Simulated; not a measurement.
## SiO2: deformation potentials from strained cells

Aim: how do the band edges of SiO2 move and split under small strains? The cell was relaxed beforehand at this level; its volume lies 1.1 % over that of the starting entry.

Main program and level: unnamed code; DFT PBEsol, scalar-relativistic, plane waves, PAW; PAW set soft_1.

## (1) Starting point

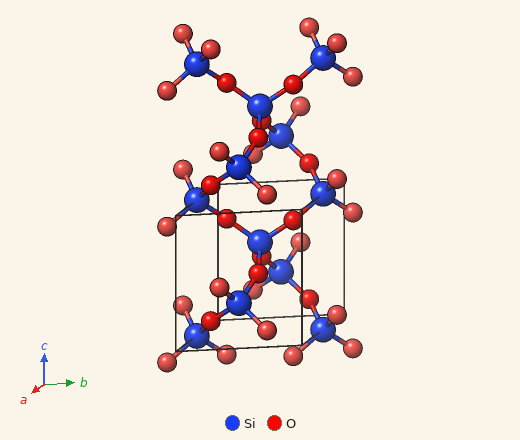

The cell as given, slightly off an axis (silicon blue, oxygen red). 1×1×2 cells are drawn. Some periodic images of atoms are drawn too.

## (2) Tighter thresholds

The runs that follow take small differences, which need a base closer to rest than an ordinary relaxation gives.

input.yaml

```yaml
crystal:
  lattice:
    - [5.0814999631, 0.0, 0.0]
    - [-2.5407499815, 4.4007080573, 0.0]
    - [0.0, 0.0, 5.5590827781]
  atoms:
    - { symbol: Si, position: [0.0, 0.5, 0.3333333333] }
    - { symbol: Si, position: [0.5, 0.5, 0.6666666667] }
    - { symbol: Si, position: [0.5, 0.0, 0.0] }
    - { symbol: O, position: [0.5844638917, 0.7922319458, 0.8333333333] }
    - { symbol: O, position: [0.7922319458, 0.5844638917, 0.5] }
    - { symbol: O, position: [0.7922319458, 0.2077680542, 0.1666666667] }
    - { symbol: O, position: [0.4155361083, 0.2077680542, 0.8333333333] }
    - { symbol: O, position: [0.2077680542, 0.4155361083, 0.5] }
    - { symbol: O, position: [0.2077680542, 0.7922319458, 0.1666666667] }
kpoints:
  mp_grid: { grid: [6, 6, 4] }
hamiltonian:
  xc: pbesol
  pseudopotentials: { kind: paw, paw: { folder: soft_1 }, xc_functional: pbe }
scf:
  occupations: { method: fixed }
output:
  forces: true
  stress: true
  eigenvalues: true
  write_density: true
  write_potential: true
  elf: true
  volumetric_format: npy
basis:
  ecutwfc: 600.0
relax:
  adjacent_minimum: "off"
  f_tol: 0.001
  max_steps: 60
  cell: { stress_tol: 0.01 }
```

Run with:

```sh
$ dft run input.yaml --threads 4 --pin off --max-ram 16384MiB --backend cpu --events-out ev --progress --plain --runs-dir out
```

Numbers of over 12 decimals in the logs are rounded to 6 here.

What it wrote:

```text
Engine: dft, aarch64-unknown-linux-gnu
Pseudopotentials: kind: paw
Pseudopotential: Si, paw, valence charge 4, recommended cutoff 420 eV (normal), soft_1/Si.paw
Pseudopotential: O, paw, valence charge 6, recommended cutoff 420 eV (normal), soft_1/O.paw
Functional definition: PBEsol
  exchange = pbesol_x
  correlation = pbesol_c
Crystal: 9 atoms, lattice volume = 124.313 Å³
[...]
- { symbol: Si, position: [0.500000, 0.5, 0.666667] }
    - { symbol: Si, position: [0.500000, 0, 0] }
    - { symbol: O, position: [0.584533, 0.792266, 0.833333] }
    - { symbol: O, position: [0.792266, 0.584533, 0.5] }
    - { symbol: O, position: [0.792266, 0.207734, 0.166667] }
    - { symbol: O, position: [0.415467, 0.207734, 0.833333] }
    - { symbol: O, position: [0.207734, 0.415467, 0.5] }
    - { symbol: O, position: [0.207734, 0.792266, 0.166667] }
[key lines of the parts left out:]
SCF converged after 6 iterations
Free energy (F): -5239.838545 eV
Fermi energy:    1.646754 eV
P = ⅓ Tr σ = -0.0022 GPa (-0.022 kbar)
```

Run time: 15 s. Hardware: 4 threads of Arm Neoverse V1, shared host; peak memory 0.54 GiB.

Little changed from the start: no atom moved by 0.005 Å and no cell edge by 0.1 %.

Numbers from this step:

```yaml
free_energy: -5239.8385 eV
pressure: -0.002155 GPa
energy_per_atom: -582.2043 eV
volume_per_atom: 13.81 Å³/atom
vbm_k: 0, -0.5, 0
cbm_k: 0, 0, 0
gap_on_the_ground_state_mesh: 5.553 eV
direct_gap_on_the_ground_state_mesh: 5.733 eV
```

## (3) Effective masses

The curvature is taken from levels at small steps around each extremum, in 13 directions and at two step lengths.

input.yaml

```yaml
crystal:
  lattice:
    - [5.080770972, 0.0, 0.0]
    - [-2.540385486, 4.4000767326, 0.0]
    - [0.0, 0.0, 5.5599537168]
  atoms:
    - { symbol: Si, position: [0.0, 0.5, 0.3333333333] }
    - { symbol: Si, position: [0.5, 0.5, 0.6666666667] }
    - { symbol: Si, position: [0.5, 0.0, 0.0] }
    - { symbol: O, position: [0.5845326933, 0.7922663466, 0.8333333333] }
    - { symbol: O, position: [0.7922663466, 0.5845326933, 0.5] }
    - { symbol: O, position: [0.7922663466, 0.2077336534, 0.1666666667] }
    - { symbol: O, position: [0.4154673067, 0.2077336534, 0.8333333333] }
    - { symbol: O, position: [0.2077336534, 0.4154673067, 0.5] }
    - { symbol: O, position: [0.2077336534, 0.7922663466, 0.1666666667] }
kpoints:
  mp_grid: { grid: [6, 6, 4] }
hamiltonian:
  xc: pbesol
  pseudopotentials: { kind: paw, paw: { folder: soft_1 }, xc_functional: pbe }
scf:
  occupations: { method: gaussian, width: 0.01 }
  n_extra_bands: 15
output:
  eigenvalues: true
  eigenstates:
    kpoints:
      - [0.0, 0.0, 0.0]
      - [0.006469039, -0.003234519, 0.0]
      - [0.0, 0.005602352, 0.0]
      - [0.0, 0.0, 0.007079153]
      - [0.004574301, 0.00167431, 0.0]
      - [0.004574301, -0.006248611, 0.0]
      - [0.004574301, -0.002287151, 0.005005717]
      - [0.004574301, -0.002287151, -0.005005717]
      [... 151 more points cut here ...]
basis:
  ecutwfc: 600.0
checkpoint:
  read: start.run
  write: ck
  compress: false
  write_wavefunctions: false
  write_every: 100000
```

What it wrote:

```text
Warning: checkpoint.read: basis.xc_grid differs: saved 2, current 1 (points along each axis for each point of the dense box; where the key is left out runs that use forces, runs that use the stress, dielectric runs by a finite field, finite-displacement phonons, runs of phonons.displacement_patterns under a GGA or a meta-GGA, phonons by method: dfpt, dielectric runs by the response, runs on support functions, runs on [...]
[...]
--- Band table (eV; the first three rows and the last of 21) ---
  k-point 0: bands = [... 20 lower, 0.6580, 1.1908, 1.1908, 1.4671, 7.1997, 10.4594, 10.4594, 10.7148, ... 11 higher]
  k-point 1: bands = [... 20 lower, 0.7002, 1.1630, 1.5312, 1.5804, 7.7531, 10.1655, 10.1909, 10.6418, ... 11 higher]
  k-point 2: bands = [... 20 lower, 0.5013, 1.3554, 1.6454, 1.6454, 9.0285, 9.0285, 9.9780, 11.2907, ... 11 higher]
  k-point 20: bands = [... 20 lower, 0.7536, 0.7862, 0.9920, 0.9920, 9.9732, 10.9698, 10.9698, 11.1815, ... 11 higher]
[key lines of the parts left out:]
SCF converged after 3 iterations
Free energy (F): -5239.838675 eV
Fermi energy:    4.423243 eV
```

Elapsed: 33 s, on 4 threads; peak memory 0.88 GiB; 2.2 min of CPU time.

Numbers from this step:

| Quantity | Value |
| --- | --- |
| free energy | -5239.8387 eV |
| gap | 5.543 eV |
| least direct gap at the extrema | 5.733 eV |

Principal masses from central differences at 0.008 and 0.03 1/Å; none where several bands meet, where no mass tensor could be fitted or where the gap at the point is too small for a parabola. Band extrema:

```
      band     point  k1    k2      k3  valleys in the zone  degeneracy  E - E_VBM (eV)  direct gap there (eV)  m1 (m_e)  m2 (m_e)  m3 (m_e)  DOS mass of one valley (m_e)  conductivity mass (m_e)  non-parabolicity (1/eV)
conduction         Γ   0     0       0                    1           1           5.543                  5.733     0.511     0.527     0.527                         0.521                    0.521                        -
   valence  Γ-A 0.85   0     0  0.4233                    2           1               0                  6.948      2.26      3.11      3.11                           2.8                     2.76                        -
   valence         M   0  -0.5       0                    3           1           -0.01                  7.588      1.73      2.59      3.46                           2.5                      2.4                        -
```

The refined gap is 5.543 eV, 10 meV under the value on the ground-state mesh, which misses an extremum.

## (4) Strained cell: uniform, +0.5 %

Uniform scaling of the cell gives the volume potentials and the stiffness against it.

The cell differs from the one that the last finished run ended in (a 5.081 → 5.106 Å, b 5.081 → 5.106 Å, c 5.560 → 5.588 Å).

input.yaml

```yaml
crystal:
  lattice:
    - [5.1061748269, 0.0, 0.0]
    - [-2.5530874134, 4.4220771163, 0.0]
    - [0.0, 0.0, 5.5877534854]
  atoms:
    - { symbol: Si, position: [0.0, 0.5, 0.3333333333] }
    - { symbol: Si, position: [0.5, 0.5, 0.6666666667] }
    - { symbol: Si, position: [0.5, 0.0, 0.0] }
    - { symbol: O, position: [0.5845326933, 0.7922663466, 0.8333333333] }
    - { symbol: O, position: [0.7922663466, 0.5845326933, 0.5] }
    - { symbol: O, position: [0.7922663466, 0.2077336534, 0.1666666667] }
    - { symbol: O, position: [0.4154673067, 0.2077336534, 0.8333333333] }
    - { symbol: O, position: [0.2077336534, 0.4154673067, 0.5] }
    - { symbol: O, position: [0.2077336534, 0.7922663466, 0.1666666667] }
kpoints:
  mp_grid: { grid: [6, 6, 4] }
hamiltonian:
  xc: pbesol
  pseudopotentials: { kind: paw, paw: { folder: soft_1 }, xc_functional: pbe }
scf:
  occupations: { method: gaussian, width: 0.01 }
  n_extra_bands: 9
output:
  forces: true
  stress: true
  eigenvalues: true
  eigenstates: { kpoints: [[0.0, 0.0, 0.0], [0.0, 0.0, -0.423307162]] }
  write_potential: true
  volumetric_format: npy
basis:
  ecutwfc: 600.0
relax:
  adjacent_minimum: "off"
  f_tol: 0.002
  max_steps: 30
```

What it wrote:

```text
[...]
- { symbol: Si, position: [0.5, 0.5, 0.666667] }
    - { symbol: Si, position: [0.5, -1.0624440265776067e-19, 0] }
    - { symbol: O, position: [0.582046, 0.791023, 0.833333] }
    - { symbol: O, position: [0.791023, 0.582046, 0.5] }
    - { symbol: O, position: [0.791023, 0.208977, 0.166667] }
    - { symbol: O, position: [0.417954, 0.208977, 0.833333] }
    - { symbol: O, position: [0.208977, 0.417954, 0.5] }
    - { symbol: O, position: [0.208977, 0.791023, 0.166667] }
[key lines of the parts left out:]
SCF converged after 4 iterations
Free energy (F): -5239.826747 eV
Fermi energy:    4.269973 eV
P = ⅓ Tr σ = -2.0003 GPa (-20.003 kbar)
```

It took 14 s on 4 threads; peak memory 0.53 GiB.

Step by step:

```
step  energy less that of the first step (eV)  largest force component (eV/Å)
   1                                   0.0000                          0.1113
   2                                  -0.0011                          0.0924
   3                                  -0.0037                          0.0010
   4                                  -0.0037                          0.0008
```

The run keeps the 12 symmetry operations that it works with, so distortions that break them were not tested.

The atoms that moved most (Å):

```
atom      dx      dy     dz  length
  O7   0.010   0.005  0.000   0.011
  O6  -0.010   0.005  0.000   0.011
  O8   0.000   0.011  0.000   0.011
  O9   0.010  -0.005  0.000   0.011
  O4  -0.010  -0.005  0.000   0.011
  O5   0.000  -0.011  0.000   0.011
```

Final coordinates:

```cif
data_structure
_symmetry_space_group_name_H-M 'P 1'
_symmetry_Int_Tables_number 1
_cell_length_a 5.1062
_cell_length_b 5.1062
_cell_length_c 5.5878
_cell_angle_alpha 90.000
_cell_angle_beta 90.000
_cell_angle_gamma 120.000
_cell_volume 126.17
loop_
_atom_site_label
_atom_site_type_symbol
_atom_site_fract_x
_atom_site_fract_y
_atom_site_fract_z
_atom_site_occupancy
Si1 Si 0.00000 0.50000 0.33333 1
Si2 Si 0.50000 0.50000 0.66667 1
Si3 Si 0.50000 0.00000 0.00000 1
O4 O 0.58205 0.79102 0.83333 1
O5 O 0.79102 0.58205 0.50000 1
O6 O 0.79102 0.20898 0.16667 1
O7 O 0.41795 0.20898 0.83333 1
O8 O 0.20898 0.41795 0.50000 1
O9 O 0.20898 0.79102 0.16667 1
```

From the run's Fermi level; bands 1 to 24 are filled. Levels at the listed points:

```
k1  k2       k3  band 22 (eV)  band 23 (eV)  band 24 (eV)  band 25 (eV)  band 26 (eV)  band 27 (eV)
 0   0        0        -3.186        -3.186        -2.929         2.742         6.011         6.011
 0   0  -0.4233         -3.05        -2.774        -2.731         4.141         4.977         5.582
```

The pressure is -2.00 GPa.

First to last step the energy falls by 0.004 eV; the largest move, 0.011 Å, is that of O7 and 5 other atoms alike.

## (5) Strained cell: uniform, -0.5 %

The opposite sign, so that central differences cancel the even orders.

The cell differs from the one that the last finished run ended in (a 5.106 → 5.055 Å, b 5.106 → 5.055 Å, c 5.588 → 5.532 Å).

input.yaml: that of step 4 with these lines changed.

```diff
@@ -2,5 +2,5 @@
   lattice:
-    - [5.1061748269, 0.0, 0.0]
-    - [-2.5530874134, 4.4220771163, 0.0]
-    - [0.0, 0.0, 5.5877534854]
+    - [5.0553671172, 0.0, 0.0]
+    - [-2.5276835586, 4.3780763489, 0.0]
+    - [0.0, 0.0, 5.5321539482]
   atoms:
```

What it wrote:

```text
[...]
Crystal: 9 atoms, lattice volume = 122.442 Å³
Basis set: ecut = 600 eV, 4037 PW (Γ), exchange–correlation on 90×90×90 points (8 copies of the dense FFT grid, shifted against one another)
Bands: 33, of which v1, the nominal top of the filled ones, is band 24 counted from 1 (23 counted from 0)
Symmetry: 12 space group operations
[...]
- { symbol: Si, position: [0.500000, 0.500000, 0.666667] }
    - { symbol: Si, position: [0.500000, 0, 0] }
    - { symbol: O, position: [0.587148, 0.793574, 0.833333] }
    - { symbol: O, position: [0.793574, 0.587148, 0.500000] }
    - { symbol: O, position: [0.793574, 0.206426, 0.166667] }
    - { symbol: O, position: [0.412852, 0.206426, 0.833333] }
    - { symbol: O, position: [0.206426, 0.412852, 0.500000] }
    - { symbol: O, position: [0.206426, 0.793574, 0.166667] }
[key lines of the parts left out:]
SCF converged after 4 iterations
Free energy (F): -5239.826637 eV
Fermi energy:    4.575259 eV
P = ⅓ Tr σ = 2.0691 GPa (20.691 kbar)
```

Elapsed: 13 s, on 4 threads; peak memory 0.53 GiB; 51 s of CPU time.

The steps of the relaxation:

```
step  energy less that of the first step (eV)  largest force component (eV/Å)
   1                                   0.0000                          0.1179
   2                                  -0.0012                          0.0996
   3                                  -0.0040                          0.0013
   4                                  -0.0040                          0.0014
```

The run keeps the 12 symmetry operations that it works with, so distortions that break them were not tested.

The atoms that moved most (Å):

```
atom      dx      dy     dz  length
  O8   0.000  -0.011  0.000   0.011
  O4   0.010   0.006  0.000   0.011
  O7  -0.010  -0.006  0.000   0.011
  O9  -0.010   0.006  0.000   0.011
  O6   0.010  -0.006  0.000   0.011
  O5   0.000   0.011  0.000   0.011
```

The relaxed structure:

```
Si O
1.0
     5.05537    0.00000    0.00000
    -2.52768    4.37808    0.00000
     0.00000    0.00000    5.53215
Si O
3 6
Cartesian
  -1.2638 2.1890 1.8441
  1.2638 2.1890 3.6881
  2.5277 0.0000 0.0000
  0.9623 3.4743 4.6101
  2.5277 2.5706 2.7661
  3.4900 0.9037 0.9220
  1.5653 0.9037 4.6101
  0.0000 1.8075 2.7661
  -0.9623 3.4743 0.9220
```

From the run's Fermi level; bands 1 to 24 are filled. Levels at the listed points:

```
k1  k2       k3  band 22 (eV)  band 23 (eV)  band 24 (eV)  band 25 (eV)  band 26 (eV)  band 27 (eV)
 0   0        0        -3.275        -3.275        -2.979         2.807         6.062         6.062
 0   0  -0.4233        -3.119        -2.834        -2.798         4.219         5.061         5.569
```

The pressure is 2.07 GPa.

First to last step the energy falls by 0.004 eV; the largest move, 0.011 Å, is that of O8 and 5 other atoms alike.

## (6) Strained cell: along x, +0.5 %

A stretch along x gives the potentials and stresses for that axis.

The cell differs from the one that the last finished run ended in (a 5.055 → 5.106 Å, b 5.055 → 5.087 Å, c 5.532 → 5.560 Å).

input.yaml: that of step 5 with these lines changed.

```diff
@@ -2,5 +2,5 @@
   lattice:
-    - [5.0553671172, 0.0, 0.0]
-    - [-2.5276835586, 4.3780763489, 0.0]
-    - [0.0, 0.0, 5.5321539482]
+    - [5.1061748269, 0.0, 0.0]
+    - [-2.5530874134, 4.4000767326, 0.0]
+    - [0.0, 0.0, 5.5599537168]
   atoms:
```

What it wrote:

```text
[...]
Crystal: 9 atoms, lattice volume = 124.919 Å³
Basis set: ecut = 600 eV, 4149 PW (Γ), exchange–correlation on 90×90×90 points (8 copies of the dense FFT grid, shifted against one another)
Bands: 33, of which v1, the nominal top of the filled ones, is band 24 counted from 1 (23 counted from 0)
Symmetry: 4 space group operations
[...]
- { symbol: Si, position: [0.5, 0.5, 0.666201] }
    - { symbol: Si, position: [0.500000, 0, 0.0] }
    - { symbol: O, position: [0.583745, 0.792147, 0.833139] }
    - { symbol: O, position: [0.791715, 0.583431, 0.5] }
    - { symbol: O, position: [0.791599, 0.207853, 0.166861] }
    - { symbol: O, position: [0.416255, 0.207853, 0.833139] }
    - { symbol: O, position: [0.208285, 0.416569, 0.5] }
    - { symbol: O, position: [0.208401, 0.792147, 0.166861] }
[key lines of the parts left out:]
SCF converged after 4 iterations
Free energy (F): -5239.836651 eV
Fermi energy:    4.372562 eV
P = ⅓ Tr σ = -0.6627 GPa (-6.627 kbar)
```

Run time: 32 s. Hardware: 4 threads; peak memory 0.61 GiB; 2.1 min of CPU time.

No atom moved by 0.005 Å in the relaxation.

From the run's Fermi level; bands 1 to 24 are filled. Levels at the listed points:

```
k1  k2       k3  band 22 (eV)  band 23 (eV)  band 24 (eV)  band 25 (eV)  band 26 (eV)  band 27 (eV)
 0   0        0        -3.225        -3.213        -2.955         2.765         6.016         6.038
 0   0  -0.4233        -3.071          -2.8        -2.757          4.17         5.008         5.582
```

## (7) Strained cell: along x, -0.5 %

The opposite sign, so that central differences cancel the even orders.

The cell differs from the one that the last finished run ended in (a 5.106 → 5.055 Å, b 5.087 → 5.074 Å, γ 120.1 → 119.9°).

input.yaml: that of step 6 with these lines changed.

```diff
@@ -2,4 +2,4 @@
   lattice:
-    - [5.1061748269, 0.0, 0.0]
-    - [-2.5530874134, 4.4000767326, 0.0]
+    - [5.0553671172, 0.0, 0.0]
+    - [-2.5276835586, 4.4000767326, 0.0]
     - [0.0, 0.0, 5.5599537168]
```

What it wrote:

```text
[...]
Crystal: 9 atoms, lattice volume = 123.676 Å³
Basis set: ecut = 600 eV, 4105 PW (Γ), exchange–correlation on 90×90×90 points (8 copies of the dense FFT grid, shifted against one another)
Bands: 33, of which v1, the nominal top of the filled ones, is band 24 counted from 1 (23 counted from 0)
Symmetry: 4 space group operations
[...]
- { symbol: Si, position: [0.0, 0.5, 0.332866] }
    - { symbol: Si, position: [0.5, 0.5, 0.667134] }
    - { symbol: Si, position: [0.5, 0, 0.0] }
    - { symbol: O, position: [0.585344, 0.792387, 0.833536] }
    - { symbol: O, position: [0.792839, 0.585678, 0.5] }
    - { symbol: O, position: [0.792956, 0.207613, 0.166464] }
    - { symbol: O, position: [0.414656, 0.207613, 0.833536] }
    - { symbol: O, position: [0.207161, 0.414322, 0.5] }
    - { symbol: O, position: [0.207044, 0.792387, 0.166464] }
[key lines of the parts left out:]
SCF converged after 3 iterations
Free energy (F): -5239.836672 eV
Fermi energy:    4.476386 eV
P = ⅓ Tr σ = 0.6608 GPa (6.608 kbar)
```

Run time: 32 s. Hardware: 4 threads; peak memory 0.6 GiB.

Relaxation path:

```
step  energy less that of the first step (eV)  largest force component (eV/Å)
   1                                   0.0000                          0.1602
   2                                  -0.0005                          0.0977
   3                                  -0.0011                          0.0050
   4                                  -0.0011                          0.0030
   5                                  -0.0011                          0.0002
```

Forces are held to the 4 operations that the run works with; a distortion that breaks them can't arise in this run.

The relaxed structure:

```xyz
9
Lattice="5.0554 0.0000 0.0000 -2.5277 4.4001 0.0000 0.0000 0.0000 5.5600" Properties=species:S:1:pos:R:3 pbc="T T T"
Si   -1.2638    2.2000    1.8507
Si    1.2638    2.2000    3.7092
Si    2.5277    0.0000    0.0000
O     0.9562    3.4866    4.6344
O     2.5277    2.5770    2.7800
O     3.4839    0.9135    0.9255
O     1.5715    0.9135    4.6344
O     0.0000    1.8231    2.7800
O    -0.9562    3.4866    0.9255
```

From the run's Fermi level; bands 1 to 24 are filled. Levels at the listed points:

```
k1  k2       k3  band 22 (eV)  band 23 (eV)  band 24 (eV)  band 25 (eV)  band 26 (eV)  band 27 (eV)
 0   0        0        -3.254        -3.242        -2.959         2.784         6.032         6.052
 0   0  -0.4233        -3.104        -2.814        -2.777         4.189         5.029         5.564
```

[end of part 1 of 2]

[Launcher and loader lines and one remark on files are left out of these logs.]

[Logs are printed without paths, hosts, clocks, repeated set-up lines and the standing remarks that a program may print on its own settings, such as how far it seeks lower states.]

[Hosts, paths, dates, database ids (printed as entryN), source tags and the programs' standing remarks are cut or masked in the printed files.]
